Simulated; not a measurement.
**Moving the knobs of a GW run on BiOCl (P4/nmm)**

Aim: change settings of a G0W0 run on BiOCl (P4/nmm) and see what moves.

Calculated with an electronic-structure code; G0W0 on LDA, plane waves, PAW.

**1. The starting structure**

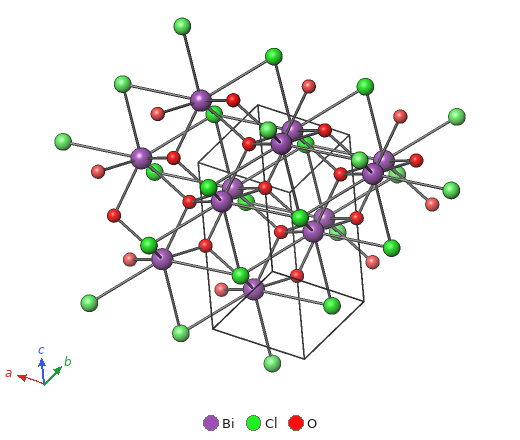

Start, viewed from a free direction; bismuth purple, chlorine green, oxygen red. 2×2×1 cells are drawn. Some periodic images of atoms are drawn too.

The cell and positions come from the Crystallography Open Database and are kept as given unless a step says otherwise. Spin-orbit coupling is left out unless a step names it. The default PAW set here is soft_2. Its files were made with PBE.

**2. The base run: 4×4×2 mesh, 144 empty bands, screening to 69 eV**

G0W0 replaces the xc potential by the self-energy, built once from these orbitals. Only a window of levels is corrected, while the sums run over the empty bands that the input names.

input.yaml reads:

```yaml
crystal:
  lattice:
    - [3.88551, 0.0, 0.0]
    - [0.0, 3.88551, 0.0]
    - [0.0, 0.0, 7.3489]
  atoms:
    - { symbol: Bi, position: [0.5, 0.0, 0.32904] }
    - { symbol: Bi, position: [0.0, 0.5, 0.67096] }
    - { symbol: Cl, position: [0.0, 0.5, 0.1472] }
    - { symbol: Cl, position: [0.5, 0.0, 0.8528] }
    - { symbol: O, position: [0.0, 0.0, 0.5] }
    - { symbol: O, position: [0.5, 0.5, 0.5] }
kpoints:
  mp_grid: { grid: [4, 4, 2] }
hamiltonian:
  xc: lda
scf:
  occupations: { method: fixed }
gw:
  n_empty_bands: 144
  ecut_chi: 69
  qp_bands: [v2, c2]
  qp_kpoints: band_edges
  screening: { model: contour_deformation }
```

Run with:

```bash
> dft run input.yaml --threads 3 --pin off --max-ram 64512MiB --backend cuda --events-out ev --progress --plain --runs-dir out --devices 1 --max-vram 24GiB  # rebuilt from the run's record
```

Numbers of over 12 decimals in the logs are rounded to 6 here.

The log of the run:

```text
GPUs: using 1 of 1 available (devices: 1).
Engine: dft, x86_64-unknown-linux-gnu
Pseudopotentials: kind: paw
Pseudopotential: Bi, paw, valence charge 15, recommended cutoff 420 eV (normal), Bi.paw
Pseudopotential: Cl, paw, valence charge 7, recommended cutoff 420 eV (normal), Cl.paw
Pseudopotential: O, paw, valence charge 6, recommended cutoff 420 eV (normal), O.paw
Functional definition: SPW92
  exchange = slater_x
  correlation = pw_c
device memory: the entry about to start is reckoned to put 1.4 GiB on a device that reports 70.6 GiB free (of which the cap on the GPU budget leaves the run 24.0 GiB)
GPU FFT provider: cuFFT
GPU libraries: cuBLAS 13.8.2, cuFFT 12.4.0, cuSOLVER 12.3.4
Crystal: 6 atoms, lattice volume = 110.948 Å³
Basis set: ecut = 420 eV, 2177 PW (Γ)
Bands: 34, of which v1, the nominal top of the filled ones, is band 28 counted from 1 (27 counted from 0)
Symmetry: 16 space group operations
Space group: P4/nmm (ITA 129), of the structure as read, at distance tolerance 4.8e-5 Å
k-points: 12 of 32
Non-local potential: Bi, projectors of the file, l = 0: 2, l = 1: 2, l = 2: 2, l = 3: 2
Non-local potential: Cl, projectors of the file, l = 0: 2, l = 1: 2, l = 2: 2
Non-local potential: O, projectors of the file, l = 0: 2, l = 1: 2, l = 2: 1
PAW form: soft (Blöchl's): semilocal exchange-correlation on the pseudo side does not see the compensation charge
PAW frozen core: Bi, regenerated for the run's functional, and the local potential with it (the file was generated under x = pbe(κ = 0.804, μ = 0.219515), c = pbe(β = 0.066725))
PAW frozen core: Cl, regenerated for the run's functional, and the local potential with it (the file was generated under x = pbe(κ = 0.804, μ = 0.219515), c = pbe(β = 0.066725))
PAW frozen core: O, regenerated for the run's functional, and the local potential with it (the file was generated under x = pbe(κ = 0.804, μ = 0.219515), c = pbe(β = 0.066725))
PAW one-centre angular grid: Bi, 590 points (default); XC on 64 Gauss nodes
PAW one-centre angular grid: Cl, 110 points (default); XC on 64 Gauss nodes
PAW one-centre angular grid: O, 110 points (default); XC on 64 Gauss nodes
Initial density: superposition of atomic densities (neutral atoms: chi_scale 0, normalization atom), corrected by the library's trained network
Initial wavefunctions: pseudopotential atomic-orbital guess
GPU buffer pool allocated for 36450 grid points (all kernels)
GPU transforms: local potential and band sums: pruned to the plane-wave sphere, on 25×25×50
Functional: x = slater, c = lda
SCF iter   1: F=—  HF=-27373.204448 eV  |F-HF|=—  |Δ(HF+E_count)|=         —  Δρ=1.24e-2  dr2=1.69e-1  ethr=1.77e-3  ⟨swp⟩=5.0  Hψ=1546  notcnv=0  defer=46
[...]
NSCF: frozen V_eff on 12 k-points
[...]
device memory: the entry about to start is reckoned to put 3.9 GiB on a device that reports 70.5 GiB free (of which the cap on the GPU budget leaves the run 24.0 GiB)
NSCF: frozen V_eff on 12 k-points
G₀W₀ screening: q 1/12
[... further progress lines ...]
SCF converged after 7 iterations
Free energy (F): -27373.159735 eV
Harris-Foulkes:  -27373.159735 eV  (|F-HF|=4.50e-9)
Internal energy: -27373.159735 eV  (E = F + TS)
E sigma→0 (E₀):  -27373.159735 eV
Fermi energy:    7.520125 eV
--- Per-component energies (eV) ---
  E_band       = -210.405073
  E_kinetic    = 1273.331199
  E_local      = -4735.484706  (includes V_loc(G=0)·N_el)
  E_nonlocal   = 1296.615411
  E_hartree    = 1662.565846
  E_xc         = -660.007034
  E_vxc        = -721.134509  (∫ρ·V_xc dr)
  E_paw        = -22249.856456  (= ΣΔE_a)
  E_vpaw       = -648.873067  (= ΣTr[D̂ρ^β])
  E_aug_tail   = 0.004217  (compensation charges beyond the density's cutoff)
  E_ewald      = -3960.893269
  E_core_change = 0.565057  (= ΣΔE_core)
  E_smearing   = -0.000000  (= −TS)
  E_closure    = -0.000000  (closes the sum)
  Σ components = -27373.159735   (vs F -27373.159735, Δ=0.00e0)
--- Band table (eV; the first three rows and the last of 12) ---
  k-point 0: bands = [... 24 lower, 6.5547, 6.5547, 6.6140, 6.8038, 10.5917, 11.2706, 12.8213, 12.8213, ... 2 higher]
  k-point 1: bands = [... 24 lower, 6.8425, 6.8425, 7.1952, 7.2400, 10.0904, 10.4306, 12.8319, 12.8319, ... 2 higher]
  k-point 2: bands = [... 24 lower, 6.5821, 7.0880, 7.1954, 7.3186, 11.8077, 12.1687, 12.3415, 12.5179, ... 2 higher]
  k-point 11: bands = [... 24 lower, 6.2078, 6.2078, 6.9270, 6.9270, 12.0294, 12.0294, 13.5504, 13.5504, ... 2 higher]
--- G₀W₀: contour deformation, 6 samples at zero and on the imaginary axis and 1 off it, 32 q-points, 144 empty bands' worth ---
  eigenvalues of the whole cell's RPA ε∞ on this k-mesh (on a slab, of 1 + 4πα/V) = 5.3275, 6.7154, 6.7154; static W/v taken at q = 0 is 0.160832
  gw.qp_kpoints: band_edges: 12 of 12 stored k-points solved, in 2 passes; an edge of the gap read off the rows below is read off those points alone
    ik  band        ε_KS         Σx   Σc(E_QP)       V_xc       Z   E_QP_lin       E_QP  E_QP is
     0    27      6.6140   -21.2356     3.6499   -17.3162  0.7469     6.3434     6.3446  root
     0    28      6.8038   -21.6441     3.1679   -18.3828  0.7573     6.7103     6.7105  root
     0    29     10.5917   -10.9627    -3.5253   -15.4571  0.8101    11.5706    11.5608  root
     0    30     11.2706   -10.9516    -3.4478   -15.4379  0.8024    12.3211    12.3090  root
     1    27      7.1952   -23.7000     3.8597   -19.8728  0.7481     7.2276     7.2276  root
     1    28      7.2400   -21.1029     3.1432   -17.5574  0.7569     6.8351     6.8377  root
     1    29     10.0904    -9.9321    -3.4143   -14.2155  0.8148    10.9667    10.9595  root
     1    30     10.4306    -9.5404    -3.6532   -14.2123  0.8165    11.4600    11.4494  root
[...]
11    27      6.9270   -26.1275     4.8831   -21.4107  0.7327     7.0928     7.0933  root
    11    28      6.9270   -26.1275     4.8831   -21.4107  0.7327     7.0928     7.0933  root
    11    29     12.0294   -12.2410    -3.5084   -16.8096  0.7956    13.1030    13.0896  root
    11    30     12.0294   -12.2410    -3.5084   -16.8096  0.7956    13.1030    13.0896  root
```

The job ended after 5.4 s (1 × NVIDIA H100 80GB HBM3 (shared by 3 runs) with 3 threads of AMD EPYC 7R13 (Zen 3), shared host; peak memory 1.2 GiB).

Reading the cycles: dr2 is the Hartree energy of the density residual (eV), the measure of convergence; HF is the Harris–Foulkes estimate of the energy, which meets the free energy F at convergence.

Numbers from this step:

* bands summed: 172
* RPA ε∞ on this mesh (eigenvalues): 5.327, 6.715, 6.715
* plane waves in the screening matrix: 149
* q-points in the mesh: 32
* G0W0 gap on the mesh: 3.506 eV
* k of the valence top: 0, 0.25, -0.5
* k of the conduction bottom: 0, 0, -0.5
* starting gap on the mesh: 2.570 eV
* Z at the valence top: 0.7585
* Z at the conduction bottom: 0.8148
* least direct G0W0 gap on the computed points: 3.732 eV

The gap on the mesh goes from 2.57 eV to 3.51 eV, a correction of +0.94 eV, though a band edge has moved to another state.

**3. Variant: norm-conserving files, smooth pair densities**

This step: G0W0 on LDA, plane waves, norm-conserving pseudopotentials.

input.yaml: that of step 2 with these lines changed.

```diff
@@ -16,2 +16,3 @@
   xc: lda
+  pseudopotentials: { kind: nc }
 scf:
@@ -19,4 +20,4 @@
 gw:
-  n_empty_bands: 144
-  ecut_chi: 69
+  n_empty_bands: 180
+  ecut_chi: 80
   qp_bands: [v2, c2]
@@ -24 +25,2 @@
   screening: { model: contour_deformation }
+  pair_densities: pseudo
```

The log of the run:

```text
GPUs: using 1 of 1 available (devices: 1).
[...]
GPU FFT provider: cuFFT
GPU libraries: cuBLAS 13.8.2, cuFFT 12.4.0, cuSOLVER 12.3.4
Crystal: 6 atoms, lattice volume = 110.948 Å³
Basis set: ecut = 1142.878222 eV, 9725 PW (Γ)
Bands: 34, of which v1, the nominal top of the filled ones, is band 28 counted from 1 (27 counted from 0)
[... 1 set-up line as in the run before ...]
[...]
k-points: 12 of 32
[...]
GPU buffer pool allocated for 182250 grid points (all kernels)
[...]
SCF iter   1: F=—  HF=-6240.072860 eV  |F-HF|=—  |Δ(HF+E_count)|=         —  Δρ=4.54e-2  dr2=2.13e0  ethr=3.10e-3  ⟨swp⟩=4.8  Hψ=1450  notcnv=0  defer=46
[...]
SCF iter   8: F=-6239.345207 eV  HF=-6239.345207 eV  |F-HF|=3.81e-10  |Δ(HF+E_count)|=   4.05e-7  Δρ=6.95e-6  dr2=3.06e-8  ethr=1.79e-10  ⟨swp⟩=9.5  Hψ=1952  notcnv=0
SCF 1 converged in 8 iterations: F = -6239.345207 eV  dr2 = 3.06e-8
[...]
NSCF: frozen V_eff on 12 k-points
[...]
G₀W₀ screening: q 1/12
[... further progress lines ...]
SCF converged after 8 iterations
Free energy (F): -6239.345207 eV
[...]
Internal energy: -6239.345207 eV  (E = F + TS)
E sigma→0 (E₀):  -6239.345207 eV
Fermi energy:    7.619599 eV
[...]
--- Band table (eV; the first three rows and the last of 12) ---
  k-point 0: bands = [... 24 lower, 6.6581, 6.6581, 6.7144, 6.9060, 10.6927, 11.3639, 12.9146, 12.9146, ... 2 higher]
  k-point 1: bands = [... 24 lower, 6.9448, 6.9448, 7.2969, 7.3397, 10.1939, 10.5252, 12.9260, 12.9260, ... 2 higher]
  k-point 2: bands = [... 24 lower, 6.6846, 7.1909, 7.2955, 7.4188, 11.8967, 12.2587, 12.4435, 12.6103, ... 2 higher]
  k-point 11: bands = [... 24 lower, 6.3113, 6.3113, 7.0294, 7.0294, 12.1329, 12.1329, 13.6252, 13.6252, ... 2 higher]
[...]
bands read: the sum over 208 bands ends inside a degenerate multiplet in 1 slot, whose members it reads at an even weight; the widest, k=0: bands 208 to 209 (counted from 1) at 1/2 each
[...]
0    27      6.7144   -19.6383     3.7592   -15.2146  0.7452     6.0420     6.0500  root
     0    28      6.9060   -19.8394     3.1471   -16.1630  0.7557     6.3723     6.3766  root
     0    29     10.6927    -9.4214    -3.0747   -12.8437  0.8078    11.0413    11.0402  root
     0    30     11.3639    -9.3944    -3.0290   -12.8149  0.8002    11.7570    11.7555  root
     1    27      7.2969   -22.2674     3.9191   -17.9523  0.7469     6.8987     6.9010  root
     1    28      7.3397   -18.7266     3.1364   -14.6749  0.7541     6.4100     6.4245  root
     1    29     10.1939    -8.7815    -2.9928   -12.1091  0.8127    10.5297    10.5287  root
     1    30     10.5252    -8.1233    -3.2338   -11.7843  0.8147    10.9542    10.9525  root
[...]
11    27      7.0294   -25.0421     4.8872   -20.0536  0.7323     6.9280     6.9282  root
    11    28      7.0294   -25.0421     4.8872   -20.0536  0.7323     6.9280     6.9282  root
    11    29     12.1329   -10.3368    -3.1010   -13.8229  0.7929    12.5196    12.5180  root
    11    30     12.1329   -10.3368    -3.1010   -13.8229  0.7929    12.5196    12.5180  root
```

Elapsed: 17 s, on 1 × NVIDIA H100 80GB HBM3 (shared by 3 runs) with 3 threads; peak memory 1.6 GiB.

The G0W0 gap on the mesh is 3.488 eV.

Against the base:

| setting | base | variant |
| --- | --- | --- |
| files | default PAW | norm-conserving |
| empty bands | 144 | 180 |
| screening cutoff (eV) | 69 | 80 |
| pair densities | - | pseudo |

```
                                    quantity  variant   base
                    starting gap on the mesh    2.574  2.570
                        G0W0 gap on the mesh    3.488  3.506
least direct G0W0 gap on the computed points    3.628  3.732
                        Z at the valence top    0.757  0.759
                  Z at the conduction bottom    0.813  0.815
```

**4. What came out**

```json
{
 "base": "3.51 eV, 5.4 s",
 "norm-conserving files, smooth pair densities": "3.49 eV, 17 s"
}
```

Norm-conserving files, smooth pair densities: the gap moves by −0.02 eV and the time by a factor of 3.2 (the plane-wave cutoff goes from 420 to 1142.88 eV). The variant differs from the base in files, empty bands, screening cutoff and pair densities together, so the change can't be laid to one of them. All runs here use a coarse mesh and modest cutoffs; they test settings and are not final values. The 4×4×2 mesh is coarse for this cell (its supercell is 15 Å along the shortest edge). The RPA ε∞ on it, from the LDA start, is 5.33 and 6.72; such meshes misread the long-range screening, most where the gap is narrow. Where an edge is built on 6p states of lead, bismuth or thallium, scalar-relativistic gaps usually stand too wide, by a few tenths to over one eV. The many-body steps are scalar-relativistic: spin-orbit coupling is not in them.

[Paths, hosts, dates, memory and timing lines, banners, echoed tables and standing remarks are left out of the program output.]

[Logs are printed without paths, hosts, clocks, repeated set-up lines and the standing remarks that a program may print on its own settings, such as how far it seeks lower states.]

[Runs of the session that timed out or met a known fault of the program may be left out.]

[Cells called generated may have been cut or substituted from an entry of the Crystallography Open Database or the Materials Project.]

[Hosts, paths, dates, database ids (printed as entryN), source tags and the programs' standing remarks are cut or masked in the printed files.]
